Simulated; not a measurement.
# Single-point calculation, with input and output: SnClF (charge +0.5)

- system: SnClF (P4/nmm, 6 atoms in the cell, total charge +0.5)
- method: DFT LDA, scalar-relativistic, plane waves, PAW, no spin polarisation

The structure derives from a Materials Project entry. Figures and captions count atoms from 1; the log counts them from 0 in places.

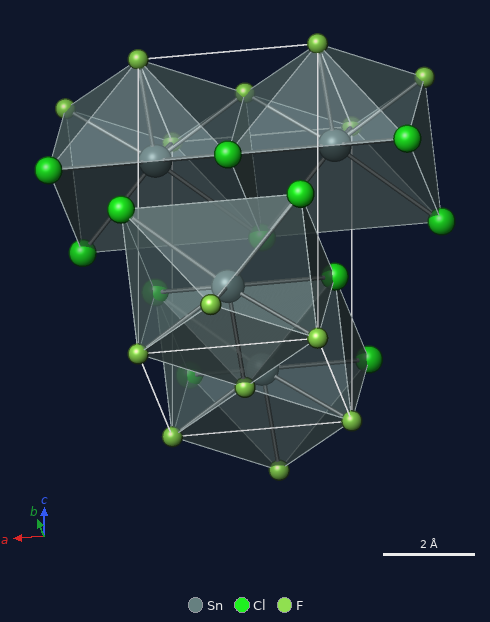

The structure (polyhedral view of the cell of the calculation, seen at an oblique angle; polyhedra are completed across the faces of the cell).

**Summary**

| quantity | value |
| --- | --- |
| outcome | converged |
| space group (tolerance 0.01 Å) | P4/nmm (129) |
| electrons treated | 55.500 |
| free energy | −15441.2599 eV |
| Fermi energy | 4.902 eV |
| gap on the k-point mesh | none (metallic) |
| pressure | −7.73 GPa |
| largest force (length of the vector) | 0.442 eV/Å |
| hardware | 2 threads of Arm Neoverse N1, 98 GiB of memory available, shared host |
| wall time | 29 s (CPU time 57 s) |
| peak memory | 0.41 GiB |

**Input**
```yaml
crystal:
  lattice:
    - [4.054978, 0.0, 0.0]
    - [0.0, 4.054978, 0.0]
    - [0.0, 0.0, 7.36387]
  atoms:
    - { symbol: Sn, position: [0.0, 0.5, 0.79639] }
    - { symbol: Sn, position: [0.5, 0.0, 0.20361] }
    - { symbol: Cl, position: [0.5, 0.0, 0.650633] }
    - { symbol: Cl, position: [0.0, 0.5, 0.349367] }
    - { symbol: F, position: [0.5, 0.5, 0.0] }
    - { symbol: F, position: [0.0, 0.0, 0.0] }
total_charge: 0.5
basis:
  ecutwfc: 420
  fft_grid_basis: typed
kpoints:
  mp_grid: { grid: [6, 6, 4] }
hamiltonian:
  xc: lda
  pseudopotentials: { kind: paw }
scf:
  occupations: { method: gaussian, width: 0.05 }
output:
  forces: true
  stress: true
  eigenvalues: true
  bader: true
  write_density: true
  volumetric_format: npy
```

Launch command:
```bash
dft run input.yaml --threads 2 --pin off --max-ram 4096MiB --backend cpu --events-out ev --progress --plain --runs-dir out
```

**The program's output**
```
Engine: dft, aarch64-unknown-linux-gnu
Pseudopotentials: kind: paw
Pseudopotential: Sn, paw, valence charge 14, recommended cutoff 420 eV (normal), Sn.paw
Pseudopotential: Cl, paw, valence charge 7, recommended cutoff 420 eV (normal), Cl.paw
Pseudopotential: F, paw, valence charge 7, recommended cutoff 420 eV (normal), F.paw
Functional definition: SPW92
  exchange = slater_x
  correlation = pw_c
Crystal: 6 atoms, lattice volume = 121.083 Å³
Basis set: ecut = 420 eV, 2393 PW (Γ)
Bands: 34, of which v1, the nominal top of the filled ones, is band 28 counted from 1 (27 counted from 0)
Symmetry: 16 space group operations
Space group: P4/nmm (ITA 129), of the structure as read, at distance tolerance 4.9e-5 Å
k-points: 30 of 144
Non-local potential: Sn, projectors of the file, l = 0: 2, l = 1: 2, l = 2: 2, l = 3: 2
Non-local potential: Cl, projectors of the file, l = 0: 2, l = 1: 2, l = 2: 2
Non-local potential: F, projectors of the file, l = 0: 2, l = 1: 2, l = 2: 1
PAW form: soft (Blöchl's): semilocal exchange-correlation on the pseudo side does not see the compensation charge
PAW frozen core: Sn, regenerated for the run's functional, and the local potential with it (the file was generated under x = pbe(κ = 0.804, μ = 0.2195149727645171), c = pbe(β = 0.06672455060314922))
PAW frozen core: Cl, regenerated for the run's functional, and the local potential with it (the file was generated under x = pbe(κ = 0.804, μ = 0.2195149727645171), c = pbe(β = 0.06672455060314922))
PAW frozen core: F, regenerated for the run's functional, and the local potential with it (the file was generated under x = pbe(κ = 0.804, μ = 0.2195149727645171), c = pbe(β = 0.06672455060314922))
PAW one-centre angular grid: Sn, 590 points (default); XC on 64 Gauss nodes
PAW one-centre angular grid: Cl, 110 points (default); XC on 64 Gauss nodes
PAW one-centre angular grid: F, 110 points (default); XC on 64 Gauss nodes
Initial density: superposition of atomic densities (neutral atoms scaled as one to the charged cell's electrons: chi_scale 0, normalization atom), corrected by the library's trained network
Initial wavefunctions: pseudopotential atomic-orbital guess
Functional: x = slater, c = lda
SCF iter   1: F=—  HF=-15441.573077 eV  |F-HF|=—  |Δ(HF+E_count)|=         —  Δρ=2.00e-2  dr2=1.28e0  ethr=1.77e-3  ⟨swp⟩=6.9  Hψ=4322  notcnv=0
preconditioner: auto → LDOS  [metal: Δε(μ)=0.009 eV  Ē_g=16.147 eV  σ=0.050 eV  W_gap=0.10  n_scr=36 (ndim 8)  ℏωp=25.1 eV  f_vac=0.013  D(μ)=1.48/eV (n_scr^D=2)  β→1.0]
SCF iter   2: F=—  HF=-15441.468814 eV  |F-HF|=—  |Δ(HF+E_count)|=   1.04e-1  Δρ=2.59e-2  dr2=1.03e0  ethr=1.77e-3  ⟨swp⟩=3.0  Hψ=2292  notcnv=0  defer=53
SCF iter   3: F=—  HF=-15441.264600 eV  |F-HF|=—  |Δ(HF+E_count)|=   2.04e-1  Δρ=2.95e-3  dr2=1.56e-2  ethr=1.77e-3  ⟨swp⟩=3.9  Hψ=2271  notcnv=0  defer=52
SCF iter   4: F=—  HF=-15441.261543 eV  |F-HF|=—  |Δ(HF+E_count)|=   3.06e-3  Δρ=1.75e-3  dr2=5.15e-3  ethr=2.81e-5  ⟨swp⟩=2.6  Hψ=1625  notcnv=0  defer=52
SCF iter   5: F=—  HF=-15441.260496 eV  |F-HF|=—  |Δ(HF+E_count)|=   1.05e-3  Δρ=9.48e-4  dr2=1.54e-3  ethr=9.27e-6  ⟨swp⟩=2.0  Hψ=1870  notcnv=0  defer=52
SCF iter   6: F=—  HF=-15441.259925 eV  |F-HF|=—  |Δ(HF+E_count)|=   5.71e-4  Δρ=1.81e-4  dr2=6.42e-5  ethr=2.77e-6  ⟨swp⟩=2.0  Hψ=1728  notcnv=0  defer=52
SCF iter   7: F=—  HF=-15441.259906 eV  |F-HF|=—  |Δ(HF+E_count)|=   1.92e-5  Δρ=3.04e-5  dr2=1.19e-6  ethr=1.16e-7  ⟨swp⟩=2.0  Hψ=1760  notcnv=0  defer=22
automatic band count: iteration 7 solves 33 bands in place of 34: the levels show a gap, and the empty bands left out lie too high to hold charge; the band table lists the bands solved (type scf.n_extra_bands for more)
SCF iter   8: F=-15441.259906 eV  HF=-15441.259906 eV  |F-HF|=2.49e-8  |Δ(HF+E_count)|=   1.66e-7  Δρ=7.31e-6  dr2=5.30e-8  ethr=1.80e-10  ⟨swp⟩=8.9  Hψ=5636  notcnv=0
SCF 1 converged in 8 iterations: F = -15441.259906 eV  dr2 = 5.30e-8
  greatest PAW one-centre occupation: 0.994 electrons in one spin orbital (limit 2), on the Sn atom at site 1 (counted from 0), in its partial waves of l = 2
```

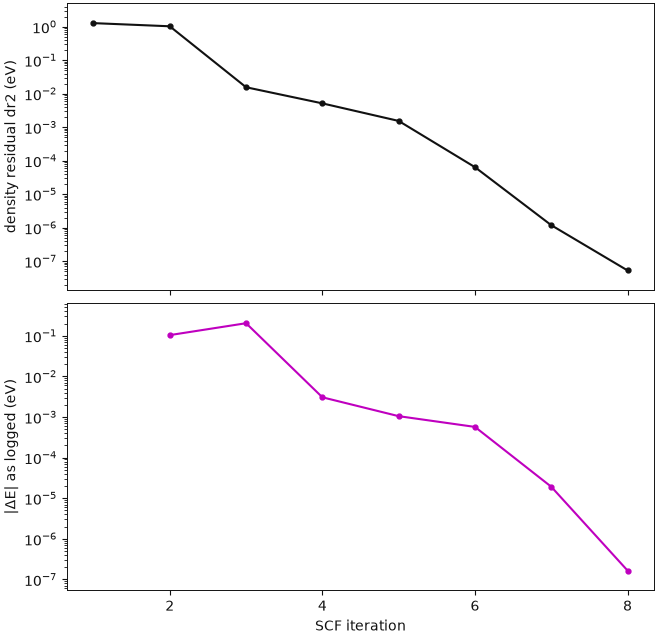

Convergence of the self-consistent field: density residual dr2 and size of the energy change against the SCF iteration. The residual falls at every step.

```
SCF converged after 8 iterations
Free energy (F): -15441.259906 eV
Harris-Foulkes:  -15441.259906 eV  (|F-HF|=2.49e-8)
Internal energy: -15441.255333 eV  (E = F + TS)
E sigma→0 (E₀):  -15441.257619 eV
Entropy (-TS):   -0.004573 eV (-0.762 meV/atom)
Fermi energy:    4.901895 eV
--- Per-component energies (eV) ---
  E_band       = -344.960444
  E_kinetic    = 1088.362908
  E_local      = -3946.039611  (includes V_loc(G=0)·N_el)
  E_nonlocal   = 153.230497
  E_hartree    = 1907.978877
  E_xc         = -1118.880434
  E_vxc        = -632.269591  (∫ρ·V_xc dr)
  E_paw        = -9604.649844  (= ΣΔE_a)
  E_vpaw       = -824.207949  (= ΣTr[D̂ρ^β])
  E_aug_tail   = 0.004216  (compensation charges beyond the density's cutoff)
  E_ewald      = -3922.719225
  E_core_change = 1.457283  (= ΣΔE_core)
  E_smearing   = -0.004573  (= −TS)
  E_closure    = -0.000000  (closes the sum)
  E_deformation_potential = 6.202688  (in the stress; not in F)
  Σ components = -15441.259906   (vs F -15441.259906, Δ=0.00e0)
--- Forces (eV/Å), atoms counted from 1 ---
  atom   1  Sn     0.00000000     0.00000000     0.44189302
  atom   2  Sn     0.00000000     0.00000000    -0.44189302
  atom   3  Cl     0.00000000     0.00000000     0.26174871
  atom   4  Cl     0.00000000     0.00000000    -0.26174871
  atom   5  F      0.00000000     0.00000000    -0.00000000
  atom   6  F      0.00000000     0.00000000     0.00000000
  max |Σ_I F_I| component: 4.86e-17 eV/Å
--- Stress (GPa, compression-positive) ---
       -8.404478       0.000000       0.000000
        0.000000      -8.404478       0.000000
        0.000000       0.000000      -6.366922
  P = ⅓ Tr σ = -7.7253 GPa (-77.253 kbar)
--- Band table (eV; the first three rows and the last of 30) ---
  k-point 0: bands = ["-16.8025", "-16.4293", "-15.1247", "-15.1230", "-15.1176", "-15.1176", "-15.1161", "-15.1016", "-15.1016", "-15.0969", "-15.0926", "-14.9325", "-8.7214", "-8.2842", "-1.3126", "0.5364", "0.5364", "0.7267", "1.6633", "2.1406", "2.1406", "2.9015", "3.0246", "3.1524", "3.1524", "3.6076", "3.6076", "4.7168", "8.5445", "9.5641", "10.6673", "10.6673", "11.4980"]
  k-point 1: bands = ["-16.8024", "-16.4293", "-15.1247", "-15.1224", "-15.1173", "-15.1173", "-15.1166", "-15.1019", "-15.1019", "-15.0968", "-15.0927", "-14.9324", "-8.7357", "-8.2704", "-1.2070", "0.4341", "0.5461", "0.5461", "1.6632", "2.1398", "2.1398", "2.8081", "3.0488", "3.0488", "3.4318", "3.7076", "3.7076", "4.8204", "8.0909", "9.4453", "10.7635", "10.7635", "11.3839"]
  k-point 2: bands = ["-16.8023", "-16.4293", "-15.1248", "-15.1217", "-15.1173", "-15.1170", "-15.1170", "-15.1022", "-15.1022", "-15.0968", "-15.0927", "-14.9324", "-8.7491", "-8.2574", "-1.0706", "0.1471", "0.5561", "0.5561", "1.6632", "2.1390", "2.1390", "2.7553", "2.9696", "2.9696", "3.7831", "3.7831", "3.8108", "4.8975", "7.6995", "9.2632", "10.9244", "10.9244", "11.2051"]
  k-point 29: bands = ["-16.6411", "-16.6411", "-15.1181", "-15.1181", "-15.1066", "-15.1066", "-15.1046", "-15.1046", "-15.0888", "-15.0888", "-14.9440", "-14.9440", "-8.2072", "-8.2072", "-1.3331", "-1.3331", "0.4638", "0.4638", "2.3853", "2.3853", "2.5435", "2.5435", "2.6513", "2.6513", "2.6627", "2.6627", "3.7409", "3.7409", "9.4214", "9.4214", "10.1854", "10.1854", "10.8677"]
--- Bader charges: 6 sites ---
  site symbol  charge [e]  shift [e]
     0     Sn      1.5523     0.0002
     1     Sn      1.5523     0.0002
     2     Cl     -0.5477     0.0000
     3     Cl     -0.5477     0.0000
     4      F     -0.7546     0.0002
     5      F     -0.7546     0.0002
  estimated error of the sums over rays = 2.9e-4 e
```

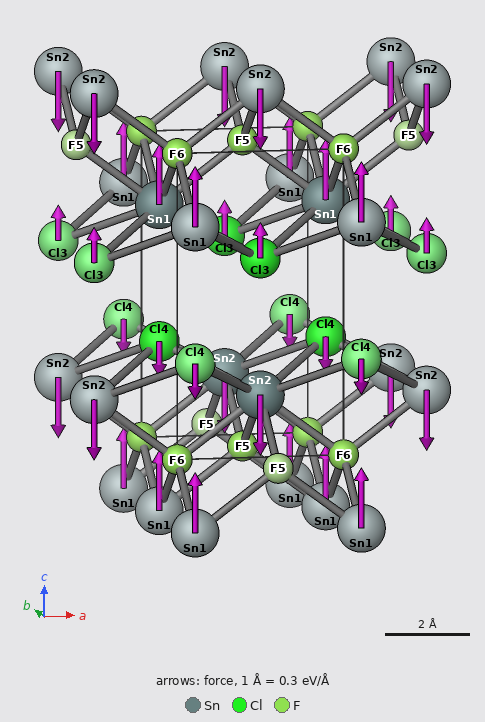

Forces on the atoms as pink arrows (ball-and-stick view of the cell of the calculation, seen slightly off an axis; neighbours outside the cell are drawn fainter; atoms are numbered from 1 in the order of the input). The largest act on Sn1, Sn2 (0.44 eV/Å); Cl3, Cl4 (0.26 eV/Å). The geometry is not a stationary point of this energy.
